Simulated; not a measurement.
# O_i (8-fold void) in MgO (Fm-3m), charge +1

Aim: the structure, spin and electronic states of O_i (8-fold void) in MgO (Fm-3m) with charge +1. The model is a cell of 54 host atoms with 1 O put in.

Calculated with an electronic-structure code; plane-wave PAW DFT, r2SCAN; relaxation and single points of a defect supercell at fixed charge in a uniform background.

## (1) Set-up

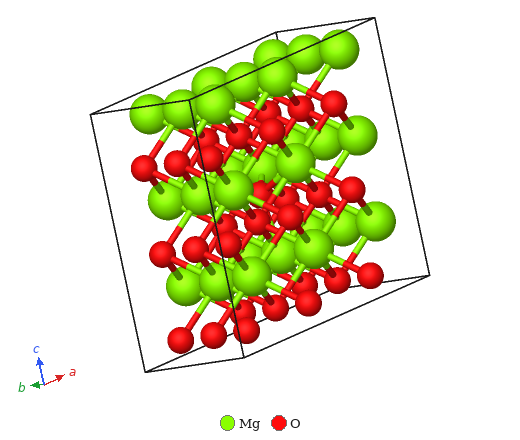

Start, viewed slightly off an axis; magnesium green, oxygen red. Bonds to atoms that aren't drawn are left out.

The cell holds 55 atoms: 27 Mg and 28 O. Its edges and angles: a = 8.925 Å, b = 8.925 Å, c = 8.925 Å, α = 60.0°, β = 60.0°, γ = 60.0°. It derives from MgO (space group Fm-3m). Nearest the centre at fractional (0.250, 0.250, 0.917): O55 at 0.00 Å, Mg25 at 1.82 Å, O2 at 1.82 Å, Mg19 at 1.82 Å, O24 at 1.82 Å, O12 at 1.82 Å, Mg7 at 1.82 Å, Mg29 at 1.82 Å. The cell carries charge +1.

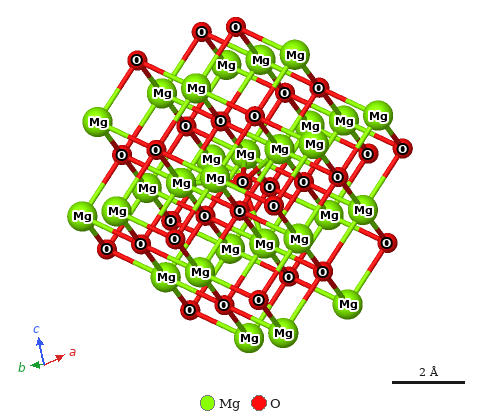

The atoms within 5 Å of the centre.

Screening for the image-charge correction: ε∞ = 3.24, ε0 = 10.37, from a response run on this crystal (DFPT, PBEsol) at that run's own cell.

The cell's shortest repeat is 8.9 Å.

Spin is on, and the cell's moment is fixed at 1 μB.

## (2) Relaxation, r2SCAN

Each atom starts 0.05 Å or so off its site in a random direction: a symmetric start keeps its symmetry, and would miss off-centre moves and Jahn–Teller distortions. Forces are taken at one point at (¼, ¼, ¼). The cell holds 1 electron fewer than the neutral one, with a uniform background that keeps it neutral on the whole. The electron count is odd, so at least one spin is unpaired; this run locks the moment at 1 μB.

qp1_M1.relax/input.yaml reads:

```yaml
crystal:
  lattice:
    - [0.0, 6.31124291, 6.31124291]
    - [6.31124291, 0.0, 6.31124291]
    - [6.31124291, 6.31124291, 0.0]
  atoms:
    - { symbol: Mg, position: [0.0, 0.0, 0.0] }
    - { symbol: O, position: [0.16666667, 0.16666667, 0.16666667] }
    - { symbol: Mg, position: [0.0, 0.0, 0.33333333] }
    - { symbol: O, position: [0.16666667, 0.16666667, 0.5] }
    - { symbol: Mg, position: [0.0, 0.0, 0.66666667] }
    - { symbol: O, position: [0.16666667, 0.16666667, 0.83333333] }
    - { symbol: Mg, position: [0.0, 0.33333333, 0.0] }
    - { symbol: O, position: [0.16666667, 0.5, 0.16666667] }
    - { symbol: Mg, position: [0.0, 0.33333333, 0.33333333] }
    - { symbol: O, position: [0.16666667, 0.5, 0.5] }
    - { symbol: Mg, position: [0.0, 0.33333333, 0.66666667] }
    - { symbol: O, position: [0.16666667, 0.5, 0.83333333] }
    - { symbol: Mg, position: [0.0, 0.66666667, 0.0] }
    - { symbol: O, position: [0.16666667, 0.83333333, 0.16666667] }
    - { symbol: Mg, position: [0.0, 0.66666667, 0.33333333] }
    - { symbol: O, position: [0.16666667, 0.83333333, 0.5] }
    - { symbol: Mg, position: [0.0, 0.66666667, 0.66666667] }
    - { symbol: O, position: [0.16666667, 0.83333333, 0.83333333] }
    - { symbol: Mg, position: [0.33333333, 0.0, 0.0] }
    - { symbol: O, position: [0.5, 0.16666667, 0.16666667] }
    - { symbol: Mg, position: [0.33333333, 0.0, 0.33333333] }
    - { symbol: O, position: [0.5, 0.16666667, 0.5] }
    - { symbol: Mg, position: [0.33333333, 0.0, 0.66666667] }
    - { symbol: O, position: [0.5, 0.16666667, 0.83333333] }
    - { symbol: Mg, position: [0.33333333, 0.33333333, 0.0] }
    - { symbol: O, position: [0.5, 0.5, 0.16666667] }
    - { symbol: Mg, position: [0.33333333, 0.33333333, 0.33333333] }
    - { symbol: O, position: [0.5, 0.5, 0.5] }
    - { symbol: Mg, position: [0.33333333, 0.33333333, 0.66666667] }
    - { symbol: O, position: [0.5, 0.5, 0.83333333] }
    - { symbol: Mg, position: [0.33333333, 0.66666667, 0.0] }
    - { symbol: O, position: [0.5, 0.83333333, 0.16666667] }
    - { symbol: Mg, position: [0.33333333, 0.66666667, 0.33333333] }
    - { symbol: O, position: [0.5, 0.83333333, 0.5] }
    - { symbol: Mg, position: [0.33333333, 0.66666667, 0.66666667] }
    - { symbol: O, position: [0.5, 0.83333333, 0.83333333] }
    - { symbol: Mg, position: [0.66666667, 0.0, 0.0] }
    - { symbol: O, position: [0.83333333, 0.16666667, 0.16666667] }
    - { symbol: Mg, position: [0.66666667, 0.0, 0.33333333] }
    - { symbol: O, position: [0.83333333, 0.16666667, 0.5] }
    - { symbol: Mg, position: [0.66666667, 0.0, 0.66666667] }
    - { symbol: O, position: [0.83333333, 0.16666667, 0.83333333] }
    - { symbol: Mg, position: [0.66666667, 0.33333333, 0.0] }
    - { symbol: O, position: [0.83333333, 0.5, 0.16666667] }
    - { symbol: Mg, position: [0.66666667, 0.33333333, 0.33333333] }
    - { symbol: O, position: [0.83333333, 0.5, 0.5] }
    - { symbol: Mg, position: [0.66666667, 0.33333333, 0.66666667] }
    - { symbol: O, position: [0.83333333, 0.5, 0.83333333] }
    - { symbol: Mg, position: [0.66666667, 0.66666667, 0.0] }
    - { symbol: O, position: [0.83333333, 0.83333333, 0.16666667] }
    - { symbol: Mg, position: [0.66666667, 0.66666667, 0.33333333] }
    - { symbol: O, position: [0.83333333, 0.83333333, 0.5] }
    - { symbol: Mg, position: [0.66666667, 0.66666667, 0.66666667] }
    - { symbol: O, position: [0.83333333, 0.83333333, 0.83333333] }
    - { symbol: O, position: [0.25, 0.25, 0.916667] }
  host:
    repeats: [3, 3, 3]
    atoms:
      - { symbol: Mg, position: [0.0, 0.0, 0.0] }
      - { symbol: O, position: [0.5, 0.5, 0.5] }
total_charge: 1
basis:
  ecutwfc: 500
  xc_grid: 2
hamiltonian:
  xc: r2scan
  pseudopotentials: { kind: paw, paw: { folder: soft_1 } }
kpoints:
  mp_grid: { grid: [1, 1, 1], shift: [0.25, 0.25, 0.25] }
magnetization:
  spin_polarized: true
  initial_magnetization: 1
  spin_locking: { lock_magnetization: hard }
scf:
  occupations: { method: fixed }
  max_iter: 80
output:
  forces: true
  charged_corrections:
    epsilon: 3.24
    static_epsilon: 10.37
    defect_position: [0.25, 0.25, 0.916667]
relax:
  f_tol: 0.02
  max_steps: 80
  random_displacement: { amplitude: 0.05, seed: 1723 }
checkpoint:
  write: "../qp1_M1.relax.run"
  compress: false
  write_wavefunctions: true
  write_every: 100000
```

Command:

```console
dft run input.yaml --threads 4 --pin off --max-ram 15073MiB --backend cpu --events-out ev --progress --plain --runs-dir out
```

Numbers of over 12 decimals in the logs are rounded to 6 here.

Log:

```text
[... repeated set-up lines and file paths are left out, and long positions are rounded to six places ...]
Warning: This run holds its total moment fixed (magnetization.spin_locking.lock_magnetization: hard) and mixes its density by anderson or broyden (scf.mixing.algorithm, typed or taken by auto). [...]
Engine: dft, aarch64-unknown-linux-gnu
Pseudopotentials: kind: paw
Pseudopotential: Mg, paw, valence charge 10, recommended cutoff 500 eV (meta_gga), soft_1/Mg.paw
Pseudopotential: O, paw, valence charge 6, recommended cutoff 500 eV (meta_gga), soft_1/O.paw
Functional definition: r2SCAN
  parameter k0 = 0.174
  parameter k1 = 0.065
  parameter a1 = 4.9479
  exchange = r2scan_x(k0 = k0, k1 = k1, a1 = a1)
  correlation = r2scan_c
Crystal: 55 atoms, lattice volume = 502.776 Å³
Basis set: ecut = 500 eV, 12675 PW (Γ), exchange–correlation on 144×144×144 points (8 copies of the dense FFT grid, shifted against one another)
Bands: 274, of which v1, the nominal top of the filled ones, is band 219 counted from 1 (218 counted from 0)
Symmetry: 1 space group operations
k-points: 1
Non-local potential: Mg, projectors of the file, l = 0: 3, l = 1: 2, l = 2: 1
Non-local potential: O, projectors of the file, l = 0: 2, l = 1: 2, l = 2: 1
PAW form: soft (Blöchl's): semilocal exchange-correlation on the pseudo side does not see the compensation charge
PAW frozen core: Mg, regenerated for the run's functional (the file was generated under x = pbe(κ = 0.804, μ = 0.219515), c = pbe(β = 0.066725))
PAW frozen core: O, regenerated for the run's functional (the file was generated under x = pbe(κ = 0.804, μ = 0.219515), c = pbe(β = 0.066725))
PAW one-centre angular grid: Mg, 302 points (default); XC on 224 Gauss nodes
PAW one-centre angular grid: O, 302 points (default); XC on 160 Gauss nodes
Initial density: superposition of atomic densities (chi_scale 0.1, normalization cell, long waves kept (reshape's long-wave potential 0.31 eV rms))
Starting moments: Σ|m| = 1 μB on 55 of 55 sites
Initial wavefunctions: pseudopotential atomic-orbital guess
Functional: x = r2scan, c = r2scan; τ floored in thin density (d = 2e-4 eV/Å³)
SCF iter   1: F=—  HF=-68009.823229 eV  |F-HF|=—  |Δ(HF+E_count)|=         —  Δρ=5.06e-2 (↑4.40e-2 ↓5.06e-2)  dr2=3.08e1  dr2_τ=5.54e-1  dr2_m=5.22e-1  M=1.000 μB ∫|m|=1.069 μB  β_m=1.20  ethr=3.10e-3  ⟨swp⟩=4.0  Hψ=1568  notcnv=0  defer=106
preconditioner: auto → Resta (q_TF=auto, 2.665 Å⁻¹)  ε∞=3.1  [insulator: Δε(μ)=0.367 eV  Ē_g=17.066 eV  n_scr=168 (ndim 8)  ℏωp=24.6 eV  f_vac=0.000  ε∞_Penn≈3.1]
spin=Collinear: Resta preconditioning applied to the charge; magnetization (m = ρ↑ − ρ↓) channel mixes plain (no charge-response kernel on spin).
SCF iter   2: F=—  HF=-68013.231424 eV  |F-HF|=—  |Δ(HF+E_count)|=    3.41e0  Δρ=3.18e-2 (↑3.18e-2 ↓3.11e-2)  dr2=1.36e1  dr2_τ=1.05e-1  dr2_m=2.36e-2  M=1.000 μB ∫|m|=1.209 μB  β_m=1.20  ethr=3.10e-3  ⟨swp⟩=4.0  Hψ=1027  notcnv=0  defer=107  κ⁻¹=1.0e0(r=1)
SCF iter   3: F=—  HF=-68016.286875 eV  |F-HF|=—  |Δ(HF+E_count)|=    3.06e0  Δρ=2.21e-2 (↑2.21e-2 ↓2.04e-2)  dr2=5.92e0  dr2_τ=9.09e-2  dr2_m=2.42e-1  M=1.000 μB ∫|m|=1.998 μB  β_m=1.20  ethr=3.10e-3  ⟨swp⟩=3.0  Hψ=983  notcnv=0  defer=107  κ⁻¹=1.2e-1(r=2)
SCF iter   4: F=—  HF=-68016.654355 eV  |F-HF|=—  |Δ(HF+E_count)|=   3.67e-1  Δρ=1.21e-2 (↑1.21e-2 ↓1.21e-2)  dr2=1.88e0  dr2_τ=3.49e-2  dr2_m=4.69e-2  M=1.000 μB ∫|m|=2.032 μB  β_m=1.20  ethr=1.36e-3  ⟨swp⟩=2.0  Hψ=809  notcnv=0  defer=107  κ⁻¹=4.9e-2(r=3)
SCF iter   5: F=—  HF=-68017.728323 eV  |F-HF|=—  |Δ(HF+E_count)|=    1.07e0  Δρ=6.14e-3 (↑5.64e-3 ↓6.14e-3)  dr2=2.95e-1  dr2_τ=7.33e-3  dr2_m=3.21e-2  M=1.000 μB ∫|m|=2.305 μB  β_m=1.20  ethr=4.30e-4  ⟨swp⟩=3.5  Hψ=822  notcnv=0  defer=107  κ⁻¹=1.4e-2(r=4)
SCF iter   6: F=—  HF=-68018.020948 eV  |F-HF|=—  |Δ(HF+E_count)|=   2.93e-1  Δρ=3.38e-3 (↑3.38e-3 ↓3.33e-3)  dr2=1.14e-1  dr2_τ=2.47e-3  dr2_m=3.83e-3  M=1.000 μB ∫|m|=2.265 μB  β_m=1.20  ethr=6.74e-5  ⟨swp⟩=3.0  Hψ=812  notcnv=0  defer=107  κ⁻¹=3.6e-3(r=5)
SCF iter   7: F=—  HF=-68018.108964 eV  |F-HF|=—  |Δ(HF+E_count)|=   8.80e-2  Δρ=1.51e-3 (↑1.34e-3 ↓1.51e-3)  dr2=1.85e-2  dr2_τ=3.82e-4  dr2_m=2.40e-3  M=1.000 μB ∫|m|=2.247 μB  β_m=1.20  ethr=2.61e-5  ⟨swp⟩=3.0  Hψ=676  notcnv=0  defer=107  κ⁻¹=4.8e-4(r=6)
SCF iter   8: F=—  HF=-68018.121809 eV  |F-HF|=—  |Δ(HF+E_count)|=   1.28e-2  Δρ=8.10e-4 (↑7.22e-4 ↓8.10e-4)  dr2=5.25e-3  dr2_τ=9.72e-5  dr2_m=2.79e-4  M=1.000 μB ∫|m|=2.271 μB  β_m=1.20  ethr=4.23e-6  ⟨swp⟩=3.0  Hψ=675  notcnv=0  defer=107  κ⁻¹=1.4e-4(r=7)
SCF iter   9: F=—  HF=-68018.131160 eV  |F-HF|=—  |Δ(HF+E_count)|=   9.35e-3  Δρ=4.75e-4 (↑4.14e-4 ↓4.75e-4)  dr2=1.05e-3  dr2_τ=3.78e-5  dr2_m=3.30e-4  M=1.000 μB ∫|m|=2.282 μB  β_m=1.20  ethr=1.20e-6  ⟨swp⟩=3.0  Hψ=723  notcnv=0  defer=107  κ⁻¹=3.6e-5(r=8)
SCF iter  10: F=—  HF=-68018.134919 eV  |F-HF|=—  |Δ(HF+E_count)|=   3.76e-3  Δρ=3.85e-4 (↑3.85e-4 ↓3.75e-4)  dr2=5.51e-4  dr2_τ=2.41e-5  dr2_m=3.15e-4  M=1.000 μB ∫|m|=2.289 μB  β_m=1.20  ethr=2.41e-7  ⟨swp⟩=2.5  Hψ=725  notcnv=0  defer=107  κ⁻¹=5.3e-6(r=8)
[...]
relax step  12: F+E_penalty+E_count = -68025.15428002 eV  Δ(F+E_penalty+E_count) = -8.154e-3 eV  max|allowed force component| = 6.071e-2 eV/Å  Δτ_max = 0.0234 Å  (8 SCF iters, dr2 threshold 8.32e-6 eV, accepted)
relax step  13: F+E_penalty+E_count = -68025.15508665 eV  Δ(F+E_penalty+E_count) = -8.066e-4 eV  max|allowed force component| = 2.508e-2 eV/Å  Δτ_max = 0.0057 Å  (10 SCF iters, dr2 threshold 4.56e-7 eV, accepted)
[...]
relax step  14: F+E_penalty+E_count = -68025.15533354 eV  Δ(F+E_penalty+E_count) = -2.469e-4 eV  max|allowed force component| = 6.664e-3 eV/Å  Δτ_max = 0.0023 Å  (8 SCF iters, accepted)
NSCF: frozen V_eff on 1 k-points
the band table was solved once a step of the walk had ended and its energy, with any forces and stress, was formed, with the checks that follow a solve (2249 applications of the Hamiltonian). They found nothing against the state; [...]
iter 1 solved again at ethr=8.43e-12 eV; its pass at ethr=3.10e-3 eV (dr2=3.68e-8 eV) is discarded
SCF iter   1: F=—  HF=-68025.155334 eV  |F-HF|=—  |Δ(HF+E_count)|=         —  Δρ=2.01e-6 (↑1.72e-6 ↓2.01e-6)  dr2=3.69e-8  dr2_τ=7.37e-10  dr2_m=1.10e-9  M=1.000 μB ∫|m|=1.124 μB  β_m=1.20  ethr=8.43e-12  ⟨swp⟩=1.0  Hψ=1528  notcnv=0
SCF iter   2: F=-68025.155334 eV  HF=-68025.155334 eV  |F-HF|=7.89e-9  |Δ(HF+E_count)|=   7.38e-9  Δρ=1.37e-6 (↑1.37e-6 ↓1.34e-6)  dr2=2.02e-8  dr2_τ=3.40e-10  dr2_m=7.57e-11  M=1.000 μB ∫|m|=1.124 μB  ethr=8.43e-12  ⟨swp⟩=2.0  Hψ=993  notcnv=0
SCF 15 converged in 2 iterations: F = -68025.155334 eV  dr2 = 2.02e-8
NSCF: frozen V_eff on 1 k-points
the band table was solved once a step of the walk had ended and its energy, with any forces and stress, was formed, with the checks that follow a solve (1595 applications of the Hamiltonian). They found nothing against the state; [...]
SCF converged after 2 iterations
Stability not checked: this state was not tested for a lower state beside it, because the mixer in use, unlike msr1, does not test its closes by its own steps (another_mixer; see scf.mixing.algorithm and scf.lower_state_search)
Magnetization: 1.0000 μB (219.0000 up, 218.0000 down)
Absolute magnetization: 1.1216 μB (∫|ρ↑−ρ↓|, with the PAW one-centre terms)
Spin contamination: 0.0032 ħ² per cell (⟨S²⟩ above its minimum at these occupations)
Per-site moments (μB) at R_I (Å): [(0.000441124, 0.859038), (0.00186351, 0.849169), (-2.6570212049166527e-5, 0.849169), [... 52 left out ...]
Free energy (F): -68025.155334 eV
Harris-Foulkes:  -68025.155334 eV  (|F-HF|=7.89e-9)
Internal energy: -68025.155334 eV  (E = F + TS)
E sigma→0 (E₀):  -68025.155334 eV
Fermi energy:    7.822441 (↑ 7.798423, ↓ 7.822441) eV
--- Per-component energies (eV) ---
  E_band       = -8389.184680
  E_kinetic    = 6772.394595
  E_local      = -45886.069741  (includes V_loc(G=0)·N_el)
  E_nonlocal   = 6712.866810
  E_hartree    = 15258.135524
  E_xc         = -2729.019292
  E_vxc        = -3931.250621  (∫ρ·V_xc dr)
  E_paw        = -12831.150621  (= ΣΔE_a)
  E_vpaw       = -2824.401829  (= ΣTr[D̂ρ^β])
  E_aug_tail   = 0.007585  (compensation charges beyond the density's cutoff)
  E_vtau       = 250.997662  (kinetic-family band-sum trace: ∫τ·v_τ [+ j·A + Jᵃ·Aᵃ] dr)
  E_ewald      = -35320.718224
  E_core_change = -1.601969  (= ΣΔE_core)
  E_smearing   = -0.000000  (= −TS)
  E_closure    = -0.000000  (closes the sum)
  E_deformation_potential = 18.534421  (in the stress; not in F)
  Σ components = -68025.155334   (vs F -68025.155334, Δ=0.00e0)
--- Forces (eV/Å), atoms counted from 1 ---
  atom   1  Mg     0.00136800     0.00245824    -0.00316561
  atom   2  O      0.00182803    -0.00027116    -0.00339578
  [... 3 atoms left out ...]
  atom   6  O      0.00062450    -0.00061024    -0.00341278
  atom   7  Mg    -0.00098368    -0.00058081    -0.00066898
  atom   8  O      0.00063226    -0.00137953    -0.00055169
  [... 3 atoms left out ...]
  atom  12  O      0.00070677     0.00132467     0.00091941
  [... 6 atoms left out ...]
  atom  19  Mg    -0.00163307     0.00178532     0.00347840
  [... 4 atoms left out ...]
  atom  24  O      0.00114519    -0.00055935     0.00714250
  atom  25  Mg    -0.00041922     0.00043197     0.00160118
  [... 3 atoms left out ...]
  atom  29  Mg    -0.00312907     0.00332920     0.00332656
  [... 25 atoms left out ...]
  atom  55  O     -0.00180099    -0.00360802    -0.00470830
  max |Σ_I F_I| component: 2.54e-2 eV/Å
--- Charged-cell corrections in eV (Makov–Payne, q = +1.000 e, ε = 10.370) ---
  F (periodic)     = -68025.155334  (uncorrected; the corrections below are reported, never added to it)
  E_corr1          = +0.252188  (monopole, q²α_M/2εL)
  F Makov-Payne    = -68024.903146  (F + E_corr1; no measured alignment; for a localised charge, not one spread in a band: unchecked)
  no potential alignment in this run, which stands beside a crystal: run the host's input off dft write-host-input, and read the two finished runs by dft place-levels (neither reads a slab, a wire or a sheet, whose cell leaves a vacuum)
--- Band table (eV) ---
  k-point 0 ↑: bands = ["-67.2023", "-67.2018", "-67.0312", "-67.0298", [... 266 left out ...] "21.5268", "21.5629", "21.6640", "21.6858"]
  k-point 0 ↓: bands = ["-67.2022", "-67.2016", "-67.0312", "-67.0298", [... 266 left out ...] "21.5495", "21.6038", "21.6842", "21.6952"]
--- Relaxed structure (14 steps of the walk, 13 accepted, 0 SCFs on fresh bases) ---
  F+E_penalty+E_count = -68025.15533354 eV   max|allowed force component| = 6.664e-3 eV/Å
  atoms:
    - { symbol: Mg, position: [-0.004888, -0.001479, 0.005736] }
    - { symbol: O, position: [0.155145, 0.167959, 0.175453] }
    [... 3 atoms left out ...]
    - { symbol: O, position: [0.155736, 0.168832, 0.836493] }
    - { symbol: Mg, position: [-0.008562, 0.336440, 0.004259] }
    - { symbol: O, position: [0.158672, 0.503636, 0.172153] }
    [... 3 atoms left out ...]
    - { symbol: O, position: [0.155159, 0.505767, 0.836537] }
    [... 6 atoms left out ...]
    - { symbol: Mg, position: [0.315788, -0.008745, 0.017102] }
    [... 4 atoms left out ...]
    - { symbol: O, position: [0.586250, 0.125277, 0.816874] }
    - { symbol: Mg, position: [0.312912, 0.346235, 0.018357] }
    [... 3 atoms left out ...]
    - { symbol: Mg, position: [0.314881, 0.351766, 0.650426] }
    [... 25 atoms left out ...]
    - { symbol: O, position: [0.402390, 0.210411, 0.855663] }
```

The job ended after 7.6 min (4 threads of Arm Neoverse V1, shared host; peak memory 2.4 GiB).

Step by step:

| step | energy less that of the first step (eV) | largest force component (eV/Å) |
| --- | --- | --- |
| 1 | 0.0000 | 3.7268 |
| 2 | -2.8812 | 2.3108 |
| 3 | -4.6160 | 1.2505 |
| 4 | -5.0927 | 1.4783 |
| 5 | -5.4534 | 1.8771 |
| 6 | -5.9215 | 1.7115 |
| 7 | -6.2461 | 1.4914 |
| 8 | -6.8057 | 0.4890 |
| 9 | -6.9889 | 0.3262 |
| 10 | -6.8544 | 1.2259 |
| 11 | -6.9964 | 0.1725 |
| 12 | -7.0046 | 0.0607 |
| 13 | -7.0054 | 0.0251 |
| 14 | -7.0056 | 0.0067 |

Relaxation step 10 was tried and not accepted.

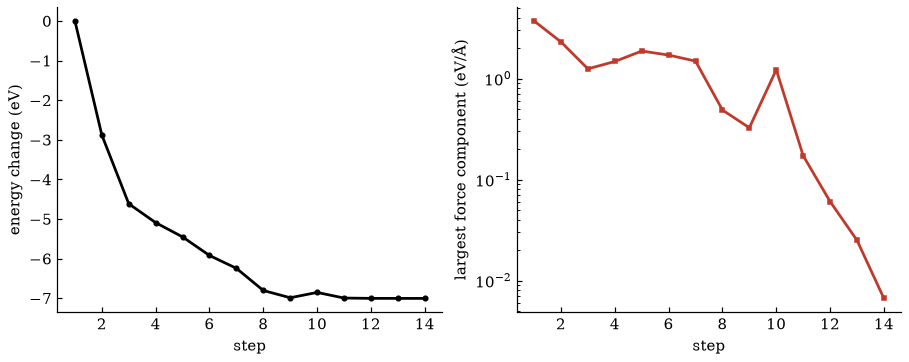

Energy and largest force along the relaxation.

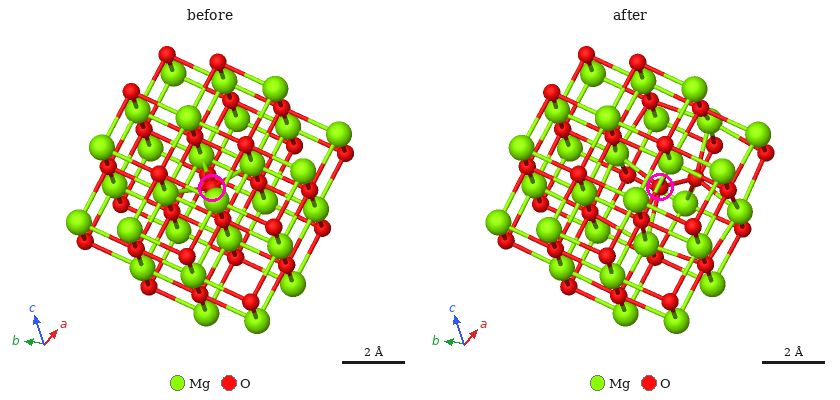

Before and after: the atoms that start within 5 Å of the centre. O55, which moves most, is ringed if it is among them.

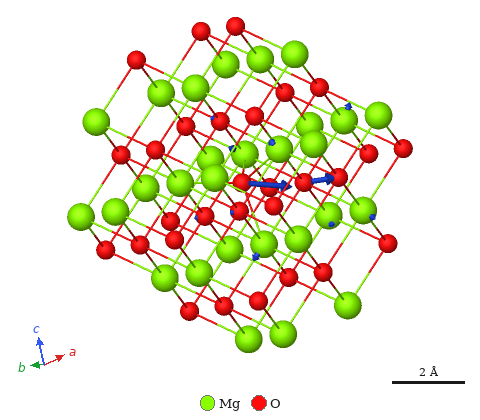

Displacements in the relaxation from the typed sites near the centre, exaggerated, the mean shift taken out; the longest in the cell stands for 1.12 Å.

The atoms that moved most (Å, from the sites as typed, ahead of the random displacement, the mean shift of all atoms taken out):

```
atom      dx      dy      dz  length
 O55  -0.642   0.575   0.721   1.124
 O24  -0.372   0.439   0.292   0.646
Mg29   0.007  -0.220   0.009   0.221
Mg25   0.190  -0.014  -0.038   0.195
Mg37   0.032   0.182  -0.048   0.191
Mg19   0.046  -0.004  -0.157   0.163
Mg41  -0.152  -0.024   0.000   0.154
Mg47  -0.007  -0.034   0.118   0.123
```

The largest force component ends at 0.0067 eV/Å, within the tolerance of 0.02 eV/Å. The energy fell by 7.01 eV, counted from the randomly displaced start.

Neighbours of O55 at the end:

```
atom  distance (Å)
 O24         1.356
Mg29         1.921
Mg25         1.962
Mg19         2.020
 O12         2.441
  O6         2.504
  O2         2.572
Mg47         2.624
```

Among the atoms that came to bonding distance: O24–O55 1.36 Å (from 1.82).

[end of part 1 of 2]

[Logs are printed without paths, hosts, clocks, repeated set-up lines and the standing remarks that a program may print on its own settings, such as how far it seeks lower states.]

[Hosts, paths, dates, database ids (printed as entryN), source tags and the programs' standing remarks are cut or masked in the printed files.]

[A defect's name tells the site on which it was built; relaxed atoms can leave that site.]

[For some hosts the program warned that the k-mesh of the response run may be too coarse for force constants and the static dielectric constant; such warnings are not shown here.]
